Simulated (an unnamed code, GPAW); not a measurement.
# Polarisability and absorbance of two-dimensional MnS2 (model structure)

Aim: how much light one layer of MnS2 (model structure) absorbs, and at which energies. The structure is a model built here, which may or may not match a known phase. The cell is first relaxed with the unnamed code.

Program: GPAW 26.7.0. Level of theory: DFT, PBE, plane-wave PAW (GPAW data sets), scalar-relativistic, RPA, optical limit. Results are calculated unless marked as measured.

### 1. The structure

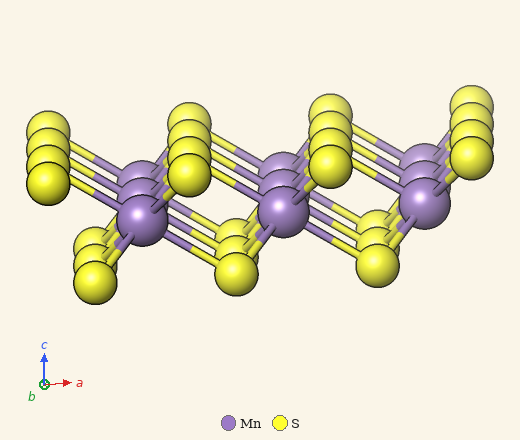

The cell as given, nearly edge on (manganese light purple, sulfur yellow). 3×3×1 cells are drawn. Bonds to atoms that aren't drawn are left out. Some periodic images of atoms are drawn too.

The cell holds 3 atoms: 1 Mn and 2 S. Cell: a = 3.597 Å, b = 3.597 Å, c = 28.577 Å, α = 90.0°, β = 90.0°, γ = 60.0°. All O replaced by S in a single layer of MnO2. Vacuum lies along c. The height across the vacuum is the one that the program set for its solve, not the one typed.

### 2. Relaxation

Spectra hang on bond lengths, so the cell is first brought to its minimum.

This step: DFT, PBE, plane-wave PAW, default files, scalar-relativistic, relaxation (unnamed code).

Input file input.yaml:

```yaml
crystal:
  lattice:
    - [3.59691489, 2.9e-09, 0.0]
    - [1.7984574425, 3.1150196714, 0.0]
    - [0.0, 0.0, 17.89689073]
  atoms:
    - { symbol: Mn, position: [0.6666666667, 0.6666666667, 0.5], spin: 4.0 }
    - { symbol: S, position: [0.0, 0.0, 0.56672283] }
    - { symbol: S, position: [0.3333333333, 0.3333333333, 0.43327717] }
  periodic: [true, true, false]
magnetization:
  spin_polarized: true
kpoints:
  mp_grid: { grid: [7, 7, 1] }
scf:
  occupations: { method: fermi_dirac, width: 0.05 }
hamiltonian:
  xc: pbe
output:
  forces: true
  stress: true
  write_density: true
  write_potential: true
  elf: true
  volumetric_format: npy
relax:
  f_tol: 0.02
  max_steps: 50
  cell: {}
```

The run is started by

```bash
> dft run input.yaml --threads 1 --pin off --max-ram 4096MiB --backend cpu --events-out ev --progress --plain --runs-dir out
```

Numbers of over 12 decimals in the logs are rounded to 6 here.

Output:

```text
Warning: crystal.periodic: the lattice vector that does not repeat stood 0.000° off the slab's normal, 17.897 Å along it as the deck builds it. The run solves the slab on a vector along the normal, 28.577 Å long, with every atom where it was (on the deck's vector they left 15.51 Å outside them, and the widest stretch free of ions among them is 1.19 Å). A fractional position that the run reports is one of the run's ce [...]
crystal.periodic: the lattice vector that does not repeat stood 0.000° off the slab's normal, 17.897 Å along it as the deck builds it. The run solves the slab on a vector along the normal, 28.577 Å long, with every atom where it was (on the deck's vector they left 15.51 Å outside them, and the widest stretch free of ions among them is 1.19 Å). A fractional position that the run reports is one of the run's cell, which [...]
Engine: dft, aarch64-unknown-linux-gnu
Pseudopotentials: kind: paw
Pseudopotential: Mn, paw, valence charge 15, recommended cutoff 420 eV (normal), Mn.paw
Pseudopotential: S, paw, valence charge 6, recommended cutoff 420 eV (normal), S.paw
Functional definition: PBE
  parameter kappa = 0.804
  parameter beta = 0.066725
  exchange = pbe_x(kappa = kappa, mu = beta*pi^2/3)
  correlation = pbe_c(beta = beta)
Crystal: 3 atoms, lattice volume = 320.185 Å³
Basis set: ecut = 420 eV, 6191 PW (Γ), exchange–correlation on 50×50×384 points (8 copies of the dense FFT grid, shifted against one another)
Bands: 20, of which v1, the nominal top of the filled ones, is band 14 counted from 1 (13 counted from 0)
Symmetry: 12 space group operations
Space group: P-3m1 (ITA 164), of the structure as read, at distance tolerance 6.8e-5 Å
Magnetic group: BNS 164.85 (UNI 1315), of the structure as read, at distance tolerance 6.8e-5 Å
k-points: 8 of 49
Non-local potential: Mn, projectors of the file, l = 0: 3, l = 1: 2, l = 2: 3, l = 3: 1
Non-local potential: S, projectors of the file, l = 0: 2, l = 1: 2, l = 2: 2
PAW form: soft (Blöchl's): semilocal exchange-correlation on the pseudo side does not see the compensation charge
PAW one-centre angular grid: Mn, 590 points (default); XC on 64 Gauss nodes
PAW one-centre angular grid: S, 110 points (default); XC on 64 Gauss nodes
Initial density: superposition of atomic densities (neutral atoms: chi_scale 0, normalization atom)
Starting moments: Σ|m| = 4 μB on 1 of 3 sites
Initial wavefunctions: pseudopotential atomic-orbital guess
Functional: x = pbe(κ = 0.804, μ = 0.219515), c = pbe(β = 0.066725)
SCF iter   1: F=—  HF=-5704.686433 eV  |F-HF|=—  |Δ(HF+E_count)|=         —  Δρ=1.95e-2 (↑1.95e-2 ↓1.10e-2)  dr2=1.89e0  dr2_m=3.17e-1  M=3.000 μB ∫|m|=3.934 μB  β_m=0.30  ethr=3.10e-3  ⟨swp⟩=12.7  Hψ=2669  notcnv=0
Mixer restart at iter 1: flushing history
preconditioner: auto → none  [insulator: Δε(μ)=1.018 eV  Ē_g=9.319 eV  σ=0.050 eV  W_gap=1.00  n_scr=16 (ndim 8)  ℏωp=9.0 eV  f_vac=0.776  D(μ)=0.00/eV (n_scr^D=0)  ε∞_Penn≈1.9]
SCF iter   2: F=—  HF=-5704.019393 eV  |F-HF|=—  |Δ(HF+E_count)|=   6.67e-1  Δρ=9.44e-3 (↑7.79e-3 ↓9.44e-3)  dr2=5.86e-1  dr2_m=8.70e-2  M=3.000 μB ∫|m|=4.023 μB  β_m=0.29  ethr=3.10e-3  ⟨swp⟩=4.1  Hψ=837  notcnv=0  defer=23
SCF iter   3: F=—  HF=-5704.212010 eV  |F-HF|=—  |Δ(HF+E_count)|=   1.93e-1  Δρ=6.31e-3 (↑6.31e-3 ↓5.83e-3)  dr2=7.79e-2  dr2_m=7.93e-2  M=3.000 μB ∫|m|=3.944 μB  β_m=0.42  ethr=2.17e-3  ⟨swp⟩=3.7  Hψ=714  notcnv=0  defer=22
SCF iter   4: F=—  HF=-5704.380050 eV  |F-HF|=—  |Δ(HF+E_count)|=         —  Δρ=5.77e-3 (↑4.00e-3 ↓5.77e-3)  dr2=5.44e-2  dr2_m=6.58e-2  M=2.999 μB ∫|m|=3.672 μB  β_m=0.42  ethr=2.89e-4  ⟨swp⟩=3.5  Hψ=751  notcnv=0  defer=13
SCF iter   5: F=—  HF=-5704.430062 eV  |F-HF|=—  |Δ(HF+E_count)|=   5.00e-2  Δρ=2.91e-3 (↑2.91e-3 ↓2.74e-3)  dr2=1.99e-3  dr2_m=2.31e-2  M=3.000 μB ∫|m|=3.631 μB  β_m=0.63  ethr=2.02e-4  ⟨swp⟩=3.5  Hψ=666  notcnv=0  defer=13
SCF iter   6: F=—  HF=-5704.434214 eV  |F-HF|=—  |Δ(HF+E_count)|=   4.15e-3  Δρ=1.03e-3 (↑1.03e-3 ↓7.01e-4)  dr2=8.37e-4  dr2_m=2.07e-3  M=3.000 μB ∫|m|=3.587 μB  β_m=0.68  ethr=7.36e-6  ⟨swp⟩=3.3  Hψ=818  notcnv=0  defer=13
SCF iter   7: F=—  HF=-5704.434107 eV  |F-HF|=—  |Δ(HF+E_count)|=   1.08e-4  Δρ=1.61e-4 (↑9.71e-5 ↓1.61e-4)  dr2=2.99e-5  dr2_m=4.72e-5  M=2.999 μB ∫|m|=3.574 μB  β_m=0.83  ethr=3.10e-6  ⟨swp⟩=2.5  Hψ=592  notcnv=0  defer=13
SCF iter   8: F=—  HF=-5704.434114 eV  |F-HF|=—  |Δ(HF+E_count)|=   7.14e-6  Δρ=2.52e-5 (↑1.04e-5 ↓2.52e-5)  dr2=4.12e-6  dr2_m=7.25e-7  M=2.999 μB ∫|m|=3.570 μB  β_m=0.85  ethr=1.11e-7  ⟨swp⟩=3.0  Hψ=611  notcnv=0  defer=13
SCF iter   9: F=—  HF=-5704.434114 eV  |F-HF|=—  |Δ(HF+E_count)|=   1.27e-7  Δρ=2.92e-6 (↑2.17e-6 ↓2.92e-6)  dr2=7.49e-8  dr2_m=1.18e-8  M=2.999 μB ∫|m|=3.571 μB  β_m=0.80  ethr=1.53e-8  ⟨swp⟩=3.4  Hψ=599  notcnv=0  defer=13
SCF iter  10: F=-5704.434114 eV  HF=-5704.434114 eV  |F-HF|=8.02e-8  |Δ(HF+E_count)|=   1.92e-8  Δρ=3.30e-6 (↑3.30e-6 ↓2.31e-6)  dr2=8.86e-8  dr2_m=3.55e-9  M=2.999 μB ∫|m|=3.571 μB  ethr=2.77e-10  ⟨swp⟩=10.4  Hψ=2754  notcnv=0
SCF 1 converged in 10 iterations: F = -5704.434114 eV  dr2 = 8.86e-8
  greatest PAW one-centre occupation: 1.000 electrons in one spin orbital (limit 2), on the Mn atom at site 0 (counted from 0), in its partial waves of l = 1
relax step   1: F+E_penalty+E_count = -5704.43411372 eV  Δ(F+E_penalty+E_count) = +0.000e0 eV  max|allowed force component| = 8.247e-2 eV/Å  Δτ_max = 0.0000 Å  P = -4.312 N/m  Ω = 320.185 Å³  fix = [c, alpha, beta]  reactions: c -0.000 N/m  (10 SCF iters, dr2 threshold 1.00e-7 eV, accepted)
Crystal: 3 atoms, lattice volume = 296.217 Å³
Basis set: ecut = 420 eV, 5765 PW (Γ), exchange–correlation on 50×50×384 points (8 copies of the dense FFT grid, shifted against one another)
Initial density: handed on by an earlier stage of this run
Starting moments: Σ|m| = 4 μB on 1 of 3 sites; this step starts from the density that it was given
Initial wavefunctions: those handed on with the density
iter 1 solved again at ethr=7.64e-5 eV; its pass at ethr=3.10e-3 eV (dr2=2.06e-2 eV) is discarded
SCF iter   1: F=—  HF=-5704.608203 eV  |F-HF|=—  |Δ(HF+E_count)|=         —  Δρ=3.71e-3 (↑3.71e-3 ↓1.86e-3)  dr2=2.09e-2  dr2_m=1.68e-2  M=2.999 μB ∫|m|=3.423 μB  β_m=0.30  ethr=7.64e-5  ⟨swp⟩=2.3  Hψ=2842  notcnv=0
preconditioner: auto → none  [insulator: Δε(μ)=0.463 eV  Ē_g=8.893 eV  σ=0.050 eV  W_gap=0.98  n_scr=16 (ndim 8)  ℏωp=9.4 eV  f_vac=0.774  D(μ)=0.04/eV (n_scr^D=0)  ε∞_Penn≈2.1]
[...]
Basis set: ecut = 420 eV, 5423 PW (Γ), exchange–correlation on 48×48×384 points (8 copies of the dense FFT grid, shifted against one another)
Initial wavefunctions: pseudopotential atomic-orbital guess (no wavefunctions were taken with the density)
iter 1 solved again at ethr=1.62e-6 eV; its pass at ethr=3.10e-3 eV (dr2=4.38e-4 eV) is discarded
SCF iter   1: F=—  HF=-5704.666870 eV  |F-HF|=—  |Δ(HF+E_count)|=         —  Δρ=6.79e-5 (↑4.67e-5 ↓6.79e-5)  dr2=2.86e-5  dr2_m=1.62e-6  M=2.936 μB ∫|m|=3.134 μB  β_m=0.65  ethr=1.62e-6  ⟨swp⟩=4.4  Hψ=3931  notcnv=0
preconditioner: auto → none  [insulator: Δε(μ)=0.151 eV  Ē_g=9.065 eV  σ=0.050 eV  W_gap=0.52  n_scr=16 (ndim 8)  ℏωp=9.8 eV  f_vac=0.773  D(μ)=1.26/eV (n_scr^D=8)  ε∞_Penn≈2.2]
SCF iter   2: F=—  HF=-5704.666863 eV  |F-HF|=—  |Δ(HF+E_count)|=   6.75e-6  Δρ=6.55e-5 (↑6.55e-5 ↓3.04e-5)  dr2=2.97e-5  dr2_m=1.31e-6  M=2.936 μB ∫|m|=3.134 μB  β_m=0.37  ethr=1.06e-7  ⟨swp⟩=3.7  Hψ=688  notcnv=0
SCF iter   3: F=—  HF=-5704.666865 eV  |F-HF|=—  |Δ(HF+E_count)|=   2.49e-6  Δρ=1.96e-5 (↑1.29e-5 ↓1.96e-5)  dr2=5.10e-7  dr2_m=2.77e-7  M=2.935 μB ∫|m|=3.134 μB  β_m=0.45  ethr=1.06e-7  ⟨swp⟩=2.3  Hψ=491  notcnv=0
SCF iter   4: F=—  HF=-5704.666868 eV  |F-HF|=—  |Δ(HF+E_count)|=   2.99e-6  Δρ=9.91e-6 (↑7.16e-6 ↓9.91e-6)  dr2=3.53e-7  dr2_m=1.27e-7  M=2.935 μB ∫|m|=3.134 μB  β_m=0.72  ethr=1.89e-9  ⟨swp⟩=3.1  Hψ=639  notcnv=0
SCF iter   5: F=—  HF=-5704.666871 eV  |F-HF|=—  |Δ(HF+E_count)|=   3.11e-6  Δρ=1.28e-5 (↑3.72e-6 ↓1.28e-5)  dr2=6.42e-7  dr2_m=8.82e-8  M=2.935 μB ∫|m|=3.133 μB  β_m=0.70  ethr=1.31e-9  ⟨swp⟩=3.8  Hψ=713  notcnv=0
SCF iter   6: F=—  HF=-5704.666873 eV  |F-HF|=—  |Δ(HF+E_count)|=   1.33e-6  Δρ=7.10e-6 (↑7.10e-6 ↓4.81e-6)  dr2=3.28e-8  dr2_m=8.45e-8  M=2.935 μB ∫|m|=3.133 μB  β_m=0.75  ethr=1.31e-9  ⟨swp⟩=3.0  Hψ=632  notcnv=0
SCF iter   7: F=—  HF=-5704.666872 eV  |F-HF|=—  |Δ(HF+E_count)|=   5.97e-7  Δρ=5.30e-6 (↑4.70e-6 ↓5.30e-6)  dr2=3.57e-7  dr2_m=3.52e-9  M=2.935 μB ∫|m|=3.132 μB  β_m=0.75  ethr=1.22e-10  ⟨swp⟩=4.2  Hψ=864  notcnv=0
SCF iter   8: F=—  HF=-5704.666873 eV  |F-HF|=—  |Δ(HF+E_count)|=   5.68e-7  Δρ=9.80e-7 (↑9.66e-7 ↓9.80e-7)  dr2=1.31e-8  dr2_m=2.33e-10  M=2.935 μB ∫|m|=3.133 μB  β_m=0.87  ethr=1.22e-10  ⟨swp⟩=3.9  Hψ=787  notcnv=0
SCF iter   9: F=—  HF=-5704.666873 eV  |F-HF|=—  |Δ(HF+E_count)|=   2.43e-8  Δρ=9.86e-8 (↑8.35e-8 ↓9.86e-8)  dr2=3.40e-12  dr2_m=2.02e-11  M=2.935 μB ∫|m|=3.133 μB  β_m=0.94  ethr=4.86e-11  ⟨swp⟩=3.1  Hψ=674  notcnv=0
SCF iter  10: F=—  HF=-5704.666873 eV  |F-HF|=—  |Δ(HF+E_count)|=  5.66e-10  Δρ=4.24e-8 (↑1.50e-8 ↓4.24e-8)  dr2=3.51e-12  dr2_m=1.67e-12  M=2.935 μB ∫|m|=3.133 μB  β_m=0.90  ethr=1.00e-12  ⟨swp⟩=3.0  Hψ=596  notcnv=0
SCF iter  11: F=—  HF=-5704.666873 eV  |F-HF|=—  |Δ(HF+E_count)|=  2.36e-11  Δρ=5.38e-8 (↑3.37e-8 ↓5.38e-8)  dr2=2.71e-11  dr2_m=3.19e-13  M=2.935 μB ∫|m|=3.133 μB  β_m=0.95  ethr=1.00e-12  ⟨swp⟩=1.1  Hψ=323  notcnv=0
SCF iter  12: F=-5704.666873 eV  HF=-5704.666873 eV  |F-HF|=1.09e-11  |Δ(HF+E_count)|=  2.00e-11  Δρ=1.21e-8 (↑1.11e-8 ↓1.21e-8)  dr2=1.99e-12  dr2_m=9.70e-15  M=2.935 μB ∫|m|=3.133 μB  ethr=1.00e-12  ⟨swp⟩=8.4  Hψ=1928  notcnv=0
SCF 7 converged in 12 iterations: F = -5704.666873 eV  dr2 = 1.99e-12
relax step   7: F+E_penalty+E_count = -5704.66687268 eV  Δ(F+E_penalty+E_count) = +1.176e-3 eV  max|allowed force component| = 4.265e-3 eV/Å  Δτ_max = 0.0000 Å  P = -0.016 N/m  Ω = 275.029 Å³  fix = [c, alpha, beta]  reactions: c -0.000 N/m  stress off target by 1.60e-2 N/m on what of the cell is left free  SCF on the basis re-selected at this cell (its energy is not comparable with the rows above)  (12 SCF iters)
basis re-selected at this cell: Δ(F+E_penalty+E_count) = +1.176e-3 eV, ΔP = +0.000 N/m vs the last step (what re-selecting the basis moved, of the pressure what is left beyond the Pulay correction that the steps carried, after the strain that the cell walked since its last selection, with what the two solves' SCF thresholds leave and, on support functions, any second-order correction that the steps lacked; it is no measure of the basis error at this ecutwfc). The dense FFT grid was sized anew with the basis: this SCF ran on 24×24×192 points, the steps before it on 25×25×192, so part of this shift can come from that change (see relax.cell in the input reference). [rest of the remark cut]
WARN: The output density's exchange-correlation potential varies sharply where the density is thin. Do not read a vacuum level from v_tot or v_xc, or from such a field of the output density. On a cell that repeats whose density bears no net charge and no dipole along the vacuum's axis use v_es (v_loc + v_h of the components); under efield.dipole_correction with no amplitude use v_es + v_field, which holds any externa [...]
SCF converged after 12 iterations
Magnetization: 2.9348 μB (14.9674 up, 12.0326 down)
Absolute magnetization: 3.1327 μB (∫|ρ↑−ρ↓|, with the PAW one-centre terms)
Spin contamination: 0.0915 ħ² per cell (⟨S²⟩ above its minimum at these occupations)
Per-site moments (μB) at R_I (Å): [(2.733263, 0.963530), (-0.018073, 0.963530), (-0.018073, 0.963530)]
Free energy (F): -5704.666873 eV
Harris-Foulkes:  -5704.666873 eV  (|F-HF|=1.09e-11)
Internal energy: -5704.657046 eV  (E = F + TS)
E sigma→0 (E₀):  -5704.661959 eV
Entropy (-TS):   -0.009827 eV (-3.276 meV/atom)
Fermi energy:    -5.730290 eV
--- Per-component energies (eV) ---
  E_band       = -702.679186
  E_kinetic    = 514.684351
  E_local      = -43578.910178  (includes V_loc(G=0)·N_el)
  E_nonlocal   = 298.231533
  E_hartree    = 21344.219517
  E_xc         = -307.067378
  E_vxc        = -319.231183  (∫ρ·V_xc dr)
  E_paw        = -2499.419385  (= ΣΔE_a)
  E_vpaw       = -305.892873  (= ΣTr[D̂ρ^β])
  E_aug_tail   = -0.000006  (compensation charges beyond the density's cutoff)
  E_ewald      = 18523.604499
  E_smearing   = -0.009827  (= −TS)
  E_closure    = 0.000000  (closes the sum)
  Σ components = -5704.666873   (vs F -5704.666873, Δ=0.00e0)
--- Forces (eV/Å), atoms counted from 1 ---
  atom   1  Mn     0.00000000     0.00000000     0.00000000
  atom   2  S      0.00000000     0.00000000     0.00426484
  atom   3  S     -0.00000000    -0.00000000    -0.00426484
  max |Σ_I F_I| component: 5.78e-19 eV/Å
--- 2D stress c σ (N/m, compression-positive) ---
       -0.015991      -0.000000      -0.000000
       -0.000000      -0.015991       0.000000
       -0.000000       0.000000      -0.000000
  P = ½ c Tr σ = -0.0160 N/m
--- Band table (eV; the first three rows and the last of 16) ---
  k-point 0 ↑: bands = [... 10 lower, -8.4341, -7.4445, -7.0497, -5.7103, -5.7103, -3.6331, -3.6331, -0.6283, ... 2 higher]
  k-point 1 ↑: bands = [... 10 lower, -8.5844, -7.6878, -6.7234, -6.3138, -5.8623, -4.5224, -3.8139, -0.2245, ... 2 higher]
  k-point 2 ↑: bands = [... 10 lower, -8.6828, -8.0179, -7.1826, -6.8281, -6.4706, -4.7869, -3.9514, 0.3148, ... 2 higher]
  k-point 7 ↓: bands = [... 10 lower, -8.3611, -7.9712, -4.9785, -4.5984, -4.4832, -3.7507, -3.2408, 1.5741, ... 2 higher]
  the weakly bound empty levels are not read free of the cell's end (no_gap_told)
--- Relaxed structure (6 steps of the walk, 5 accepted, 1 SCFs on fresh bases) ---
  F+E_penalty+E_count = -5704.66687268 eV   max|allowed force component| = 4.265e-3 eV/Å   (the final SCF, on the basis selected at the relaxed cell)
  cell:  # Å, volume = 275.0288 Å³
    - [3.333643, 2.6815981759570117e-9, 0]
    - [1.666821, 2.887019, 0]
    - [0, 0, 28.576525]
  atoms:
    - { symbol: Mn, position: [0.666667, 0.666667, 0.313140] }
    - { symbol: S, position: [7.686039413847715e-19, 3.07441577196432e-18, 0.359455] }
    - { symbol: S, position: [0.333333, 0.333333, 0.266825] }
```

Elapsed: 46 s, on 1 thread of Arm Neoverse V2, shared host; peak memory 0.55 GiB.

With the open boundary the program solves in a cell lengthened to 28.6 Å along the normal; volumes below are of that cell.

Relaxation path:

```
step  energy less that of the first step (eV)  largest force component (eV/Å)  volume (Å³)
   1                                   0.0000                          0.0825       320.18
   2                                  -0.1739                          0.3052       296.22
   3                                  -0.1286                          1.1269       266.91
   4                                  -0.2287                          0.0784       281.74
   5                                  -0.2336                          0.0232       276.46
   6                                  -0.2339                          0.0042       275.03
  7*                                  -0.2328                          0.0043       275.03
```

Relaxation steps marked * repeat the geometry before them on a plane-wave basis chosen anew for their cell, so energy and pressure can jump there. Relaxation step 3 was tried and not accepted.

Forces are held to the 12 operations that the run works with; a distortion that breaks them can't arise in this run.

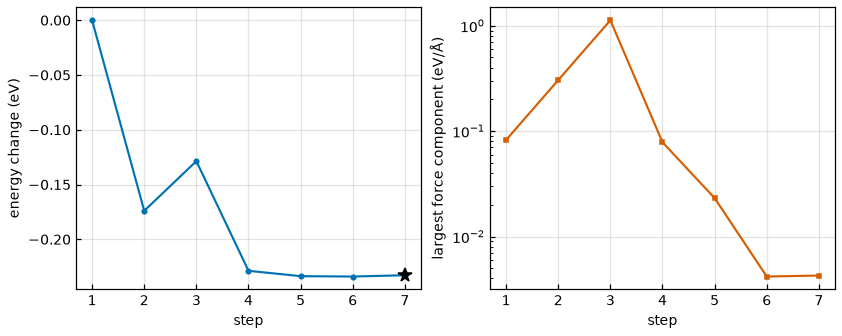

Energy and largest force along the relaxation. Stars mark steps on a basis chosen anew.

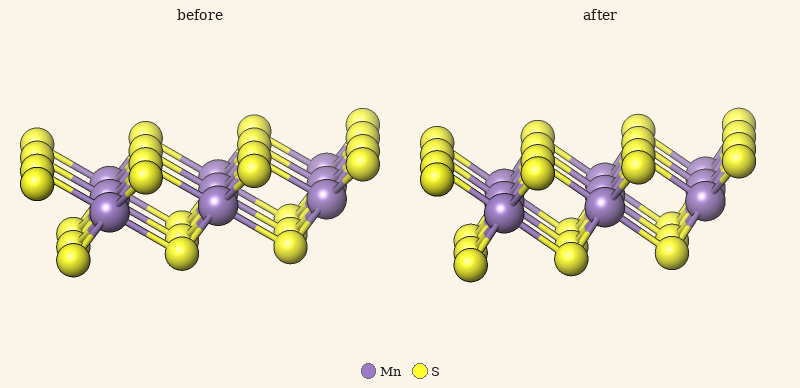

Before and after, at one scale. Bonds to atoms that aren't drawn are left out.

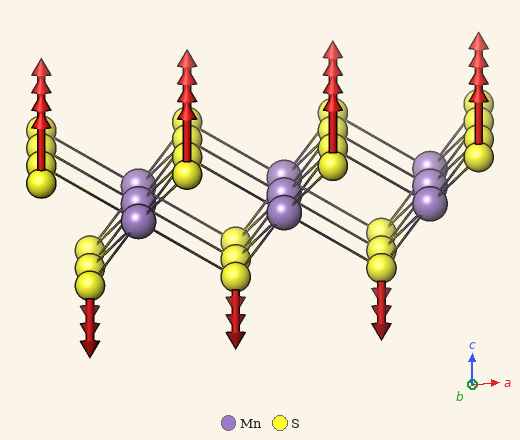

Displacements in the relaxation, exaggerated, measured against the changing cell; the longest in the cell stands for 0.13 Å. Bonds to atoms that aren't drawn are left out. 3×3×1 cells are drawn. Some periodic images of atoms are drawn too.

```
cell as run  before  after  change
      a (Å)   3.597  3.334  -7.3 %
      b (Å)   3.597  3.334  -7.3 %
```

The atoms that moved most (Å, along periodic axes as changes of fractional coordinates times the final cell, across vacuum about the mean position):

```csv
atom,dx,dy,dz,length
S3,0.000,0.000,-0.129,0.129
S2,0.000,0.000,0.129,0.129
```

The relaxed structure:

```cif
data_structure
_symmetry_space_group_name_H-M 'P 1'
_symmetry_Int_Tables_number 1
_cell_length_a 3.3336
_cell_length_b 3.3336
_cell_length_c 28.5765
_cell_angle_alpha 90.000
_cell_angle_beta 90.000
_cell_angle_gamma 60.000
_cell_volume 275.03
loop_
_atom_site_label
_atom_site_type_symbol
_atom_site_fract_x
_atom_site_fract_y
_atom_site_fract_z
_atom_site_occupancy
Mn1 Mn 0.66667 0.66667 0.31314 1
S2 S 0.00000 0.00000 0.35945 1
S3 S 0.33333 0.33333 0.26682 1
```

The relaxation ends with a largest force component of 0.0043 eV/Å.

[end of part 1 of 2]

[Machine, clock and banner lines and Python warnings are left out of the logs.]

[Logs are printed without paths, hosts, clocks, repeated set-up lines and the standing remarks that a program may print on its own settings, such as how far it seeks lower states.]

[Hosts, paths, dates, database ids (printed as entryN), source tags and the programs' standing remarks are cut or masked in the printed files.]
